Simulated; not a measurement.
# AlN: biaxial against axial strain

The task, for AlN: strain the cell in the xy plane and along z independently.

Program: an electronic-structure code. Level of theory: DFT r2SCAN, scalar-relativistic, plane waves, PAW. These are calculated values, not measurements.

### Step 1. The system as given

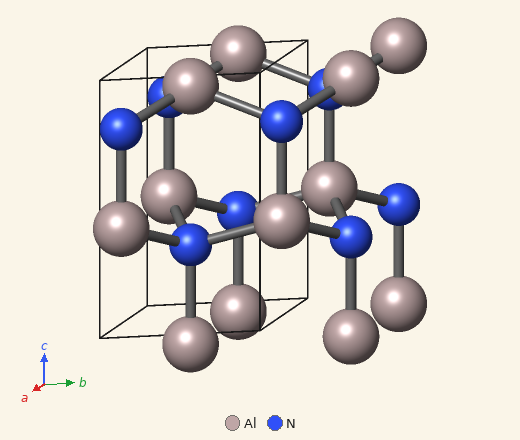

The starting structure, seen slightly off an axis (aluminium light grey, nitrogen blue). 2×2×1 cells are drawn. Atoms on the faces are drawn again on the opposite ones.

Coordinates:

```xyz
4
Lattice="3.1110 0.0000 0.0000 -1.5555 2.6942 0.0000 0.0000 0.0000 4.9780" Properties=species:S:1:pos:R:3 pbc="T T T"
Al    0.0000    1.7961    0.0000
Al    1.5555    0.8981    2.4890
N     0.0000    1.7961    1.9165
N     1.5555    0.8981    4.4055
```

No relaxation comes first: the listed cell is the starting point.

### Step 2. Zero of energy

Reference values: F = -1856.9670 eV; pressure -0.60 GPa; largest force 0.194 eV/Å; gap on the mesh 4.80 eV. It was computed beforehand with the settings of the runs below.

### Step 3. Next: biaxial against axial strain

The cell is strained by p along both x and y and by q along z, with fractional coordinates fixed.

### Step 4. At p = -0.030, q = -0.030

Input file input.yaml:

```yaml
crystal:
  lattice:
    - [3.017672087, 0.0, 0.0]
    - [-1.5088360435, 2.6133806877, 0.0]
    - [0.0, 0.0, 4.82866]
  atoms:
    - { symbol: Al, position: [0.3333333333, 0.6666666667, 0.0] }
    - { symbol: Al, position: [0.6666666667, 0.3333333333, 0.5] }
    - { symbol: "N", position: [0.3333333333, 0.6666666667, 0.385] }
    - { symbol: "N", position: [0.6666666667, 0.3333333333, 0.885] }
basis:
  ecutwfc: 500
kpoints:
  mp_grid: { grid: [12, 12, 6] }
hamiltonian:
  xc: r2scan
scf:
  occupations: { method: gaussian, width: 0.05 }
output:
  forces: true
  stress: true
  eigenvalues: true
```

Command:

```console
dft run input.yaml --threads 1 --pin off --max-ram 2560MiB --backend cpu --events-out ev --progress --plain --runs-dir out
```

Output (excerpt; [...] marks lines left out):

```text
Warning: RAYON_NUM_THREADS=1 ignored (pool sized by the plan → 1); use --threads N
[...]
Pseudopotentials: kind: paw
Pseudopotential: Al, paw, valence charge 3, recommended cutoff 500 eV (meta_gga), Al.paw
Pseudopotential: N, paw, valence charge 5, recommended cutoff 500 eV (meta_gga), N.paw
Functional definition: r2SCAN
[...]
Crystal: 4 atoms, lattice volume = 38.080 Å³
Basis set: ecut = 500 eV, 977 PW (Γ), exchange–correlation on 96×96×144 points (64 copies of the dense FFT grid, shifted against one another)
Bands: 12, of which v1, the nominal top of the filled ones, is band 8 counted from 1 (7 counted from 0)
Symmetry: 12 space group operations
Space group: P63mc (ITA 186), of the structure as read, at distance tolerance 3.4e-5 Å
[...]
SCF converged after 6 iterations
Free energy (F): -1856.740810 eV
[...]
E sigma→0 (E₀):  -1856.740810 eV
Fermi energy:    10.796308 eV
[...]
--- Forces (eV/Å), atoms counted from 1 ---
  atom   1  Al     0.00000000     0.00000000     0.19619405
  atom   2  Al    -0.00000000    -0.00000000     0.19619405
  atom   3  N     -0.00000000    -0.00000000    -0.19602517
  atom   4  N     -0.00000000     0.00000000    -0.19602517
[...]
--- Stress (GPa, compression-positive) ---
       23.572336       0.000000       0.000000
        0.000000      23.572336       0.000000
        0.000000       0.000000      19.173189
  P = ⅓ Tr σ = 22.1060 GPa (221.060 kbar)
--- Band table (eV; the first three rows and the last of 76) ---
  k-point 0: bands = ["-8.6333", "-6.2286", "1.4340", "6.9439", "6.9439", "7.6304", "7.6304", "7.9656", "13.6270", "16.2647", "20.3416", "20.6063"]
[...]
```

It took 6.5 s on 1 thread of Intel Xeon Platinum 8259CL at 2.50GHz (Skylake/Cascade Lake), shared host; peak memory 0.47 GiB.

### Step 5. At p = -0.030, q = 0.000

input.yaml, as its differences from that of step 4:

```diff
@@ -4,3 +4,3 @@
     - [-1.5088360435, 2.6133806877, 0.0]
-    - [0.0, 0.0, 4.82866]
+    - [0.0, 0.0, 4.978]
   atoms:
@@ -22 +22,5 @@
   eigenvalues: true
+  write_density: true
+  write_potential: true
+  elf: true
+  volumetric_format: npy
```

Command:

```console
dft run input.yaml --threads 1 --pin off --max-ram 2560MiB --backend cpu --events-out ev --progress --plain --runs-dir out
```

Output (excerpt; [...] marks lines left out):

```text
[...]
SCF converged after 7 iterations
Free energy (F): -1856.819302 eV
[...]
E sigma→0 (E₀):  -1856.819302 eV
Fermi energy:    10.217865 eV
[...]
--- Forces (eV/Å), atoms counted from 1 ---
  atom   1  Al     0.00000000     0.00000000     0.59723922
  atom   2  Al     0.00000000    -0.00000000     0.59723922
  atom   3  N      0.00000000    -0.00000000    -0.59703375
  atom   4  N     -0.00000000     0.00000000    -0.59703375
[...]
--- Stress (GPa, compression-positive) ---
       20.434021       0.000000       0.000000
        0.000000      20.434021      -0.000000
        0.000000      -0.000000       2.794807
  P = ⅓ Tr σ = 14.5543 GPa (145.543 kbar)
--- Band table (eV; the first three rows and the last of 76) ---
  k-point 0: bands = ["-8.7833", "-6.6212", "1.1560", "6.7380", "6.7380", "7.3314", "7.3314", "7.4975", "12.9382", "15.9471", "19.5705", "20.3436"]
[...]
```

It took 8.6 s on 1 thread of Intel Xeon Platinum 8259CL at 2.50GHz (Skylake/Cascade Lake), shared host; peak memory 0.48 GiB.

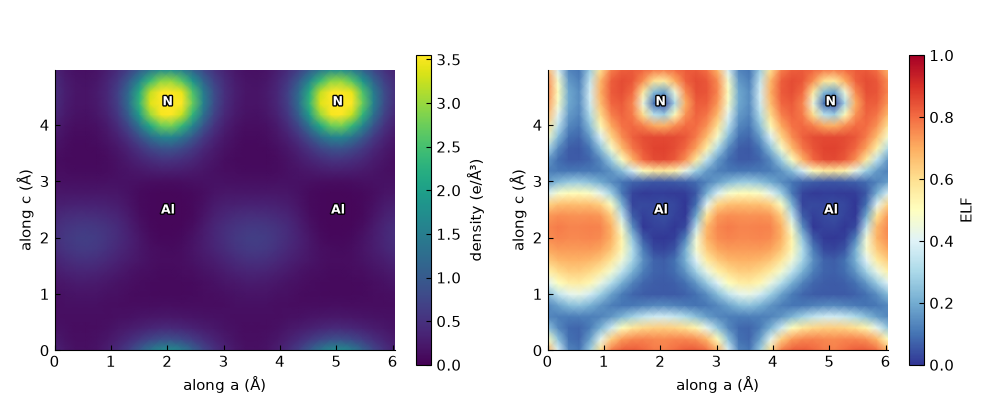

Density (left) and ELF (right) in a lattice plane of the grid's cell (edges 3.02 and 4.98 Å, at 0.333 of the third edge), which holds Al and N. Only atoms in the plane are labelled. Both are smooth fields of the valence electrons: close to the nuclei they are not physical.

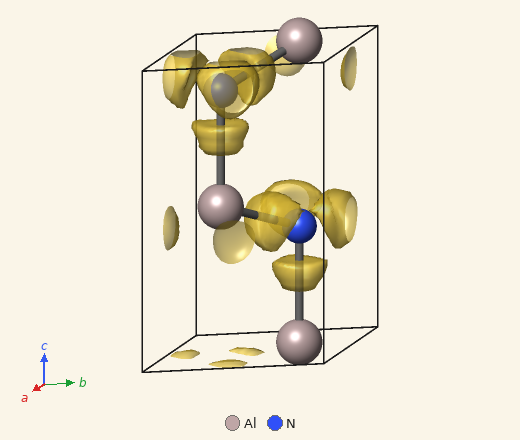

Surface of ELF = 0.83, drawn in one cell.

Maxima of ELF outside the ion cores: 0.89 on the N–Al line, 0.8 Å from N.

### Step 6. Point p = -0.030, q = 0.030

input.yaml, as its differences from that of step 5:

```diff
@@ -4,3 +4,3 @@
     - [-1.5088360435, 2.6133806877, 0.0]
-    - [0.0, 0.0, 4.978]
+    - [0.0, 0.0, 5.12734]
   atoms:
@@ -22,5 +22 @@
   eigenvalues: true
-  write_density: true
-  write_potential: true
-  elf: true
-  volumetric_format: npy
```

Command:

```console
dft run input.yaml --threads 1 --pin off --max-ram 2560MiB --backend cpu --events-out ev --progress --plain --runs-dir out
```

Output (excerpt; [...] marks lines left out):

```text
[...]
SCF converged after 7 iterations
Free energy (F): -1856.790039 eV
[...]
E sigma→0 (E₀):  -1856.790039 eV
Fermi energy:    9.643340 eV
[...]
--- Forces (eV/Å), atoms counted from 1 ---
  atom   1  Al     0.00000000     0.00000000     0.79071363
  atom   2  Al     0.00000000    -0.00000000     0.79071363
  atom   3  N      0.00000000    -0.00000000    -0.79054072
  atom   4  N      0.00000000     0.00000000    -0.79054072
[...]
--- Stress (GPa, compression-positive) ---
       17.731628       0.000000       0.000000
        0.000000      17.731628      -0.000000
        0.000000      -0.000000     -10.259191
  P = ⅓ Tr σ = 8.4014 GPa (84.014 kbar)
--- Band table (eV; the first three rows and the last of 76) ---
  k-point 0: bands = ["-8.9296", "-6.9885", "0.9030", "6.5386", "6.5386", "7.0493", "7.0508", "7.0508", "12.2356", "15.6451", "18.8246", "20.0937"]
[...]
```

Wall time 6.8 s (1 thread of Intel Xeon Platinum 8259CL at 2.50GHz (Skylake/Cascade Lake), shared host); peak memory 0.47 GiB.

### Step 7. Point p = 0.000, q = -0.030

input.yaml, as its differences from that of step 6:

```diff
@@ -2,5 +2,5 @@
   lattice:
-    - [3.017672087, 0.0, 0.0]
-    - [-1.5088360435, 2.6133806877, 0.0]
-    - [0.0, 0.0, 5.12734]
+    - [3.1110021516, 0.0, 0.0]
+    - [-1.5555010758, 2.6942068945, 0.0]
+    - [0.0, 0.0, 4.82866]
   atoms:
```

Command:

```console
dft run input.yaml --threads 1 --pin off --max-ram 2560MiB --backend cpu --events-out ev --progress --plain --runs-dir out
```

Output (excerpt; [...] marks lines left out):

```text
[...]
SCF converged after 7 iterations
Free energy (F): -1856.923880 eV
[...]
E sigma→0 (E₀):  -1856.923880 eV
Fermi energy:    9.883375 eV
[...]
--- Forces (eV/Å), atoms counted from 1 ---
  atom   1  Al     0.00000000    -0.00000000    -0.23982841
  atom   2  Al     0.00000000     0.00000000    -0.23982841
  atom   3  N     -0.00000000     0.00000000     0.23991258
  atom   4  N      0.00000000    -0.00000000     0.23991258
[...]
--- Stress (GPa, compression-positive) ---
        2.144670      -0.000000       0.000000
        0.000000       2.144670       0.000000
        0.000000       0.000000      13.233630
  P = ⅓ Tr σ = 5.8410 GPa (58.410 kbar)
--- Band table (eV; the first three rows and the last of 76) ---
  k-point 0: bands = ["-8.9282", "-6.5844", "1.1350", "6.1759", "6.1759", "6.9429", "6.9429", "7.3888", "12.3780", "14.7143", "19.1751", "19.1751"]
[...]
```

Run time: 6.9 s. Hardware: 1 thread of Intel Xeon Platinum 8259CL at 2.50GHz (Skylake/Cascade Lake), shared host; peak memory 0.48 GiB.

### Step 8. At p = 0.000, q = 0.030

input.yaml, as its differences from that of step 7:

```diff
@@ -4,3 +4,3 @@
     - [-1.5555010758, 2.6942068945, 0.0]
-    - [0.0, 0.0, 4.82866]
+    - [0.0, 0.0, 5.12734]
   atoms:
@@ -22 +22,5 @@
   eigenvalues: true
+  write_density: true
+  write_potential: true
+  elf: true
+  volumetric_format: npy
```

Command:

```console
dft run input.yaml --threads 1 --pin off --max-ram 2560MiB --backend cpu --events-out ev --progress --plain --runs-dir out
```

Output (excerpt; [...] marks lines left out):

```text
Warning: RAYON_NUM_THREADS=1 ignored (pool sized by the plan → 1); use --threads N
[...]
[... 4 set-up lines as earlier in the session ...]
[...]
Crystal: 4 atoms, lattice volume = 42.976 Å³
[...]
  atom   3  N     -0.00000000     0.00000000    -0.41868285
  atom   4  N      0.00000000    -0.00000000    -0.41868285
[...]
--- Stress (GPa, compression-positive) ---
       -1.945769       0.000000       0.000000
        0.000000      -1.945769       0.000000
        0.000000       0.000000     -13.424113
  P = ⅓ Tr σ = -5.7719 GPa (-57.719 kbar)
--- Band table (eV; the first three rows and the last of 76) ---
  k-point 0: bands = ["-9.2006", "-7.3030", "0.6219", "5.7997", "5.7997", "6.3783", "6.3783", "6.5508", "11.1363", "14.1048", "17.8166", "18.6640"]
[...]
```

Run time: 8.8 s. Hardware: 1 thread of Intel Xeon Platinum 8259CL at 2.50GHz (Skylake/Cascade Lake), shared host; peak memory 0.48 GiB.

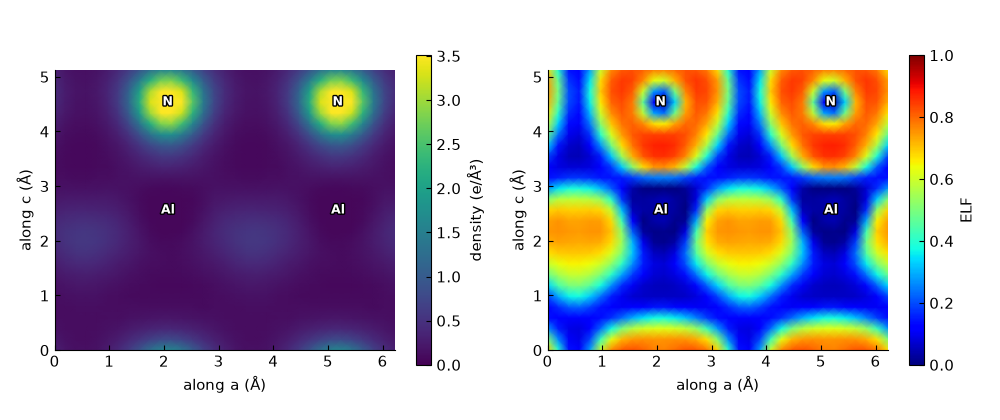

Density (left) and ELF (right) in a lattice plane of the grid's cell (edges 3.11 and 5.13 Å, at 0.333 of the third edge), which holds Al and N. Only atoms in the plane are labelled. Both are smooth fields of the valence electrons: close to the nuclei they are not physical.

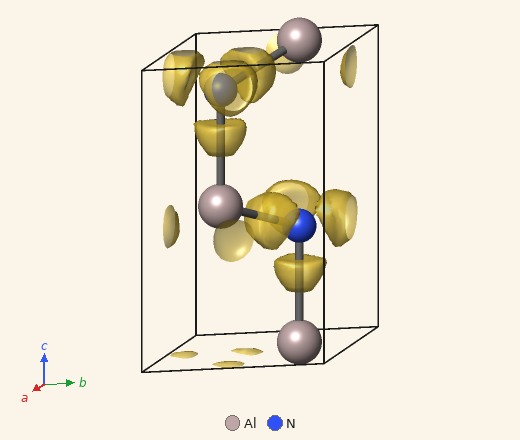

Surface of ELF = 0.83, drawn in one cell.

Maxima of ELF outside the ion cores: 0.89 on the N–Al line, 0.8 Å from N.

### Step 9. p = 0.030, q = -0.030

input.yaml, as its differences from that of step 8:

```diff
@@ -2,5 +2,5 @@
   lattice:
-    - [3.1110021516, 0.0, 0.0]
-    - [-1.5555010758, 2.6942068945, 0.0]
-    - [0.0, 0.0, 5.12734]
+    - [3.2043322161, 0.0, 0.0]
+    - [-1.6021661081, 2.7750331013, 0.0]
+    - [0.0, 0.0, 4.82866]
   atoms:
@@ -22,5 +22 @@
   eigenvalues: true
-  write_density: true
-  write_potential: true
-  elf: true
-  volumetric_format: npy
```

Command:

```console
dft run input.yaml --threads 1 --pin off --max-ram 2560MiB --backend cpu --events-out ev --progress --plain --runs-dir out
```

Output (excerpt; [...] marks lines left out):

```text
Warning: RAYON_NUM_THREADS=1 ignored (pool sized by the plan → 1); use --threads N
[...]
[... 4 set-up lines as earlier in the session ...]
[...]
Crystal: 4 atoms, lattice volume = 42.937 Å³
[...]
  atom   3  N     -0.00000000     0.00000000     0.52789073
  atom   4  N      0.00000000    -0.00000000     0.52789073
[...]
--- Stress (GPa, compression-positive) ---
      -13.532283       0.000000      -0.000000
        0.000000     -13.532283      -0.000000
       -0.000000      -0.000000       8.228096
  P = ⅓ Tr σ = -6.2788 GPa (-62.788 kbar)
--- Band table (eV; the first three rows and the last of 76) ---
  k-point 0: bands = ["-9.2002", "-6.9228", "0.8578", "5.4780", "5.4780", "6.3231", "6.3231", "6.8230", "11.1936", "13.3015", "17.8582", "17.8582"]
[...]
```

Wall time 8.5 s (1 thread of Intel Xeon Platinum 8259CL at 2.50GHz (Skylake/Cascade Lake), shared host); peak memory 0.49 GiB.

(Continued in part 2 of 3.)
